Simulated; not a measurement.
**CH₆O₂Sn: a spread of methods and bases**

How do the results and run time of CH₆O₂Sn respond when the settings are drawn wide?

Method: the settings change from run to run; program: unnamed code, Gaussian basis.

**1. The geometry**

The structure was relaxed beforehand with PBE0-D4 in a triple-zeta def2 set. Sn takes a core potential in def2 sets; no spin-orbit term is included.

SMILES `[CH3][SnH]([OH])[OH]`, 10 atoms, charge 0, spin multiplicity 1.

Atoms are counted from 1 here; the program's logs count them from 0.

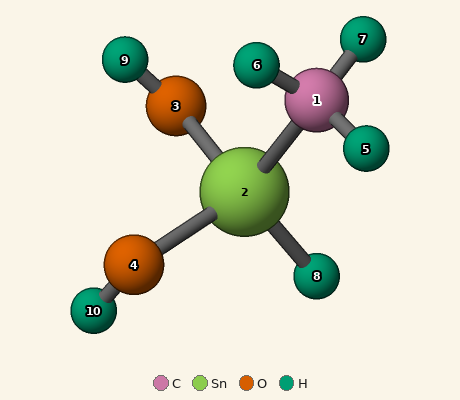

The structure; carbon pink, tin green, oxygen orange, hydrogen teal; atoms are numbered from 1 in the order of the file.

**2. wB97M-V/def2-SVPD**

This run has a grid of angular degree 23.

Input file in.yaml:

```yaml
crystal:
  periodic: [false, false, false]
  atoms:
    - {symbol: C, position_ang: [-1.364276, 0.797466, -0.059822]}
    - {symbol: Sn, position_ang: [0.212713, -0.611618, -0.207628]}
    - {symbol: O, position_ang: [0.878801, -1.154015, 1.562475]}
    - {symbol: O, position_ang: [1.657710, 0.405698, -1.072075]}
    - {symbol: H, position_ang: [-1.839872, 0.928778, -1.031687]}
    - {symbol: H, position_ang: [-0.948996, 1.751365, 0.265269]}
    - {symbol: H, position_ang: [-2.104313, 0.454732, 0.662905]}
    - {symbol: H, position_ang: [-0.046963, -2.101712, -0.993276]}
    - {symbol: H, position_ang: [1.182625, -0.414670, 2.093989]}
    - {symbol: H, position_ang: [2.455770, -0.107225, -1.217050]}
basis:
  gaussian: {orbitals: def2-SVPD, final_grid: {core_spheres: 8, valence_spheres: 7, degree: 23}}
hamiltonian: {xc: {name: wB97M-V}}
output: {forces: true}
```

Run with:

```bash
dft run in.yaml --threads 2 --pin off --events-out ev --progress --plain --max-ram 32768MiB --backend cpu
```

Output, cut to the lines that bear on the results:

```text
Functional definition: wB97M-V
  name "wB97M-V"
  cite "Mardirossian & Head-Gordon, J. Chem. Phys. 144, 214110 (2016) doi:10.1063/1.4952647"
  cite "Becke, J. Chem. Phys. 107, 8554 (1997) doi:10.1063/1.475007"
  cite "Vydrov & Van Voorhis, J. Chem. Phys. 133, 244103 (2010) doi:10.1063/1.3521275"
  # Of w^i u^j: cxij and so on, Table III.
[...]
  gx(w, u) = 1 - cx + cx01*u + cx10*w
  gss(w, u) = css00 + css04*u^4 + css10*w + css20*w^2 + css43*w^4*u^3
  gos(w, u) = cos00 + cos10*w + (cos20 + cos21*u)*w^2 + (cos60 + cos61*u)*w^6
[...]
      + integral(e_c_pw_mod_opposite_spin*gos(b97_w_opposite, b97_u_opposite)) + vv10(b, c)
1305 factors; their error is unknown
524 factors; integrals over basis functions are off by at most 8.3e-6 eV
[...]
mean field -11053.96767712 eV, -406.2258194858 hartree, gradient 3.4e-5 eV, S^2 0.000000; 0 other end points of the search recorded, 0 dependent functions left out
[...]
reference -11053.96773581 eV, -406.2258216427 hartree; 25, 25 occupied and 121, 121 virtual orbitals, 1305 factors
Total energy: -11053.96773581 eV, -406.2258216427 hartree
Atom 0 at    -1.364276     0.797466    -0.059822 Å, force     0.191182    -0.205544    -0.026625 eV/Å
Atom 1 at     0.212713    -0.611618    -0.207628 Å, force    -0.755807    -0.256098    -0.358427 eV/Å
Atom 2 at     0.878801    -1.154015     1.562475 Å, force     0.160544    -0.185242     0.435554 eV/Å
Atom 3 at     1.657710     0.405698    -1.072075 Å, force     0.335119     0.285267    -0.211941 eV/Å
Atom 4 at    -1.839872     0.928778    -1.031687 Å, force    -0.111068     0.055243    -0.191014 eV/Å
Atom 5 at    -0.948996     1.751365     0.265269 Å, force     0.069431     0.212905     0.072233 eV/Å
Atom 6 at    -2.104313     0.454732     0.662905 Å, force    -0.172206    -0.043098     0.148514 eV/Å
Atom 7 at    -0.046963    -2.101712    -0.993276 Å, force     0.008121     0.056349     0.024796 eV/Å
Atom 8 at     1.182625    -0.414670     2.093989 Å, force     0.084219     0.066188     0.181338 eV/Å
Atom 9 at     2.455770    -0.107225    -1.217050 Å, force     0.190464     0.014030    -0.074428 eV/Å
Dipole moment:    -0.254640     0.077645    -0.076933 e Å
```

Wall time 8 s (2 threads, shared host); peak memory 0.46 GiB.

Largest force 0.875 eV/Å, dipole 1.33 D.

**3. LC-wPBE/def2-TZVPP**

This run has charge +1, multiplicity 2.

Edit in.yaml of step 2 so:

```diff
@@ -14,4 +14,6 @@
 basis:
-  gaussian: {orbitals: def2-SVPD, final_grid: {core_spheres: 8, valence_spheres: 7, degree: 23}}
-hamiltonian: {xc: {name: wB97M-V}}
+  gaussian: {orbitals: def2-TZVPP}
+total_charge: 1
+magnetization: {spin_polarized: true, initial_magnetization: 1}
+hamiltonian: {xc: {name: LC-wPBE}}
 output: {forces: true}
```

The command is unchanged.

Output, cut to the lines that bear on the results:

```text
Functional definition: LC-wPBE
  name "LC-wPBE"
  cite "Vydrov & Scuseria, J. Chem. Phys. 125, 234109 (2006) doi:10.1063/1.2409292"
  cite "Heyd & Scuseria, J. Chem. Phys. 120, 7274 (2004) doi:10.1063/1.1668634"
  cite "Ernzerhof & Perdew, J. Chem. Phys. 109, 3313 (1998) doi:10.1063/1.476928"
  cite "Perdew, Burke & Ernzerhof, Phys. Rev. Lett. 77, 3865 (1996) doi:10.1103/PhysRevLett.77.3865"
  parent pbe
[...]
1224 factors; their error is unknown
405 factors; integrals over basis functions are off by at most 2.1e-5 eV
[...]
mean field -11051.01873368 eV, -406.1174478132 hartree, gradient 1.9e-6 eV, S^2 0.775062; 6 other end points of the search recorded, 0 dependent functions left out
[...]
reference -11051.01873369 eV, -406.1174478135 hartree; 25, 24 occupied and 202, 203 virtual orbitals, 1224 factors
Total energy: -11051.01873369 eV, -406.1174478135 hartree
Atom 0 at    -1.364276     0.797466    -0.059822 Å, force    -1.862617     1.512251     0.735608 eV/Å
Atom 1 at     0.212713    -0.611618    -0.207628 Å, force     2.145790    -0.847693    -1.611431 eV/Å
Atom 2 at     0.878801    -1.154015     1.562475 Å, force    -0.904136     0.334847    -0.241326 eV/Å
Atom 3 at     1.657710     0.405698    -1.072075 Å, force    -1.146337    -0.331982     0.706485 eV/Å
Atom 4 at    -1.839872     0.928778    -1.031687 Å, force     0.448304    -0.546818    -0.354855 eV/Å
Atom 5 at    -0.948996     1.751365     0.265269 Å, force     0.558914    -0.211421     0.047647 eV/Å
Atom 6 at    -2.104313     0.454732     0.662905 Å, force     0.212092    -0.328173     0.048784 eV/Å
Atom 7 at    -0.046963    -2.101712    -0.993276 Å, force    -0.255243     0.273953     0.158122 eV/Å
Atom 8 at     1.182625    -0.414670     2.093989 Å, force     0.636775     0.168341     0.528032 eV/Å
Atom 9 at     2.455770    -0.107225    -1.217050 Å, force     0.166457    -0.023305    -0.017068 eV/Å
Dipole moment:    -0.495921     0.176872     0.290556 e Å
```

Run time: 40 s. Hardware: 2 threads, shared host; peak memory 0.8 GiB.

Largest force 2.814 eV/Å, ⟨S²⟩ 0.775.

**4. LC-wPBE/ANO-RCC-VTZP**

Options: coordinates scaled by 1.05, relativity set to scalar.

Input file in.yaml:

```yaml
crystal:
  periodic: [false, false, false]
  atoms:
    - {symbol: C, position_ang: [-1.432489, 0.837339, -0.062813]}
    - {symbol: Sn, position_ang: [0.223348, -0.642199, -0.218009]}
    - {symbol: O, position_ang: [0.922741, -1.211716, 1.640599]}
    - {symbol: O, position_ang: [1.740596, 0.425982, -1.125679]}
    - {symbol: H, position_ang: [-1.931865, 0.975217, -1.083271]}
    - {symbol: H, position_ang: [-0.996446, 1.838934, 0.278532]}
    - {symbol: H, position_ang: [-2.209529, 0.477468, 0.696050]}
    - {symbol: H, position_ang: [-0.049311, -2.206798, -1.042939]}
    - {symbol: H, position_ang: [1.241756, -0.435404, 2.198689]}
    - {symbol: H, position_ang: [2.578559, -0.112586, -1.277903]}
basis:
  gaussian: {orbitals: ANO-RCC-VTZP}
hamiltonian: {xc: {name: LC-wPBE}, pseudopotentials: {relativity: scalar}}
output: {forces: true}
```

Launched as before.

Output, cut to the lines that bear on the results:

```text
Functional definition: LC-wPBE
  name "LC-wPBE"
  cite "Vydrov & Scuseria, J. Chem. Phys. 125, 234109 (2006) doi:10.1063/1.2409292"
  cite "Heyd & Scuseria, J. Chem. Phys. 120, 7274 (2004) doi:10.1063/1.1668634"
  cite "Ernzerhof & Perdew, J. Chem. Phys. 109, 3313 (1998) doi:10.1063/1.476928"
  cite "Perdew, Burke & Ernzerhof, Phys. Rev. Lett. 77, 3865 (1996) doi:10.1103/PhysRevLett.77.3865"
  parent pbe
[...]
1639 factors; their error is unknown
531 factors; integrals over basis functions are off by at most 3.6e-5 eV
[...]
mean field -173291.64400387 eV, -6368.3504558471 hartree, gradient 3.9e-5 eV, S^2 0.000000; 0 other end points of the search recorded, 0 dependent functions left out
[...]
reference -173291.64400388 eV, -6368.3504558476 hartree; 39, 39 occupied and 203, 203 virtual orbitals, 1639 factors
Total energy: -173291.64400388 eV, -6368.3504558476 hartree
Relativity: scalar
Atom 0 at    -1.432489     0.837339    -0.062813 Å, force    -0.111991     0.158326     0.014235 eV/Å
Atom 1 at     0.223348    -0.642199    -0.218009 Å, force     0.746474     0.463229     0.452670 eV/Å
Atom 2 at     0.922741    -1.211716     1.640599 Å, force     0.045682     2.144474    -0.447436 eV/Å
Atom 3 at     1.740596     0.425982    -1.125679 Å, force     0.433602    -2.075425     0.458865 eV/Å
Atom 4 at    -1.931865     0.975217    -1.083271 Å, force     0.784111    -0.240103     1.512784 eV/Å
Atom 5 at    -0.996446     1.838934     0.278532 Å, force    -0.620729    -1.528576    -0.512506 eV/Å
Atom 6 at    -2.209529     0.477468     0.696050 Å, force     1.195314     0.501328    -1.128131 eV/Å
Atom 7 at    -0.049311    -2.206798    -1.042939 Å, force     0.195956     1.131510     0.595033 eV/Å
Atom 8 at     1.241756    -0.435404     2.198689 Å, force    -0.738042    -1.660963    -1.346963 eV/Å
Atom 9 at     2.578559    -0.112586    -1.277903 Å, force    -1.930377     1.106200     0.401448 eV/Å
Dipole moment:    -0.312426     0.073412    -0.097171 e Å
```

Run time: 25 s. Hardware: 2 threads, shared host; peak memory 0.83 GiB.

Largest force 2.262 eV/Å, dipole 1.61 D.

**5. B97/def2-SVPD**

Set apart from the defaults: high accuracy.

Input file in.yaml:

```yaml
crystal:
  periodic: [false, false, false]
  atoms:
    - {symbol: C, position_ang: [-1.364276, 0.797466, -0.059822]}
    - {symbol: Sn, position_ang: [0.212713, -0.611618, -0.207628]}
    - {symbol: O, position_ang: [0.878801, -1.154015, 1.562475]}
    - {symbol: O, position_ang: [1.657710, 0.405698, -1.072075]}
    - {symbol: H, position_ang: [-1.839872, 0.928778, -1.031687]}
    - {symbol: H, position_ang: [-0.948996, 1.751365, 0.265269]}
    - {symbol: H, position_ang: [-2.104313, 0.454732, 0.662905]}
    - {symbol: H, position_ang: [-0.046963, -2.101712, -0.993276]}
    - {symbol: H, position_ang: [1.182625, -0.414670, 2.093989]}
    - {symbol: H, position_ang: [2.455770, -0.107225, -1.217050]}
basis:
  gaussian: {orbitals: def2-SVPD}
hamiltonian: {xc: {name: B97}}
accuracy: high
output: {forces: true}
```

The command is unchanged.

Output, cut to the lines that bear on the results:

```text
Functional definition: B97
  name "B97"
  cite "Becke, J. Chem. Phys. 107, 8554 (1997) doi:10.1063/1.475007"
[...]
      + integral(e_c_pw_opposite_spin*poly(b97_u_opposite, cos0, cos1, cos2))
3085 factors; integrals over basis functions are off by at most 3.3e-9 eV
[...]
mean field -11056.29078557 eV, -406.3111921465 hartree, gradient 4.5e-8 eV, S^2 0.000000; 0 other end points of the search recorded, 0 dependent functions left out
[...]
reference -11056.29078853 eV, -406.3111922555 hartree; 25, 25 occupied and 121, 121 virtual orbitals, 3085 factors
Total energy: -11056.29078853 eV, -406.3111922555 hartree
Atom 0 at    -1.364276     0.797466    -0.059822 Å, force    -0.011161    -0.027817    -0.017320 eV/Å
Atom 1 at     0.212713    -0.611618    -0.207628 Å, force    -0.773877    -0.350761    -0.407931 eV/Å
Atom 2 at     0.878801    -1.154015     1.562475 Å, force     0.250116    -0.354833     0.714073 eV/Å
Atom 3 at     1.657710     0.405698    -1.072075 Å, force     0.532139     0.503231    -0.371715 eV/Å
Atom 4 at    -1.839872     0.928778    -1.031687 Å, force    -0.155201     0.062260    -0.290774 eV/Å
Atom 5 at    -0.948996     1.751365     0.265269 Å, force     0.114847     0.300410     0.105684 eV/Å
Atom 6 at    -2.104313     0.454732     0.662905 Å, force    -0.239546    -0.084669     0.218651 eV/Å
Atom 7 at    -0.046963    -2.101712    -0.993276 Å, force    -0.023733    -0.129723    -0.064144 eV/Å
Atom 8 at     1.182625    -0.414670     2.093989 Å, force     0.092606     0.112476     0.183593 eV/Å
Atom 9 at     2.455770    -0.107225    -1.217050 Å, force     0.213810    -0.030573    -0.070118 eV/Å
Dipole moment:    -0.247659     0.086935    -0.070330 e Å
```

Wall time 36 s (2 threads, shared host); peak memory 0.99 GiB.

Largest force 0.943 eV/Å, dipole 1.31 D.

[end of part 1 of 2]
